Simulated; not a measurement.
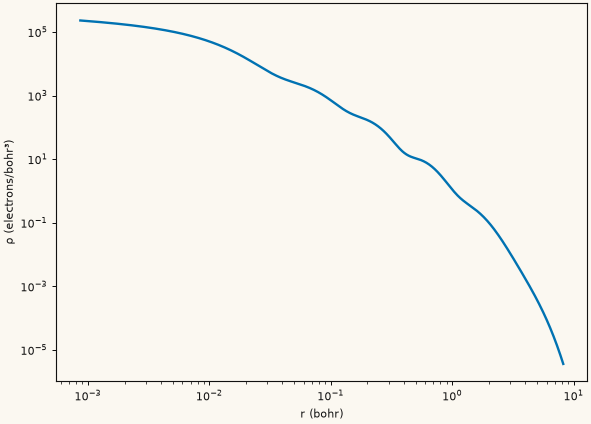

System: the cerium ion Ce⁺, configuration [Xe] 4f1 5d2 (high spin). Level of theory: scalar-relativistic Kohn-Sham, PBE, spin-polarised, spherical densities, point nucleus. Computed with the in-house radial solver.

The plot shows the electron density ρ(r) on a logarithmic scale.

**Describe it and give its main numbers.**

The density falls from 230000 electrons/bohr³ at the inner end (r = 0.00087 bohr) to 0.001 at r = 4.35 bohr, a common measure of the size of an atom or ion. The highest occupied orbital, 5d up (⟨r⟩ = 2.81 bohr, −7.70 eV), is also the most diffuse and sets the fall-off far out: over the last part drawn ln ρ falls by 1.4 per bohr, against 2√(−2ε) = 1.5 for the pure exponential. The steps in the slope mark the shells; the radial density has its minima at 0.033, 0.14 and 0.43 bohr.

Cost: the run behind this needed 0.28 s of wall time on one thread of AMD EPYC 7R43. The host was shared with other jobs.
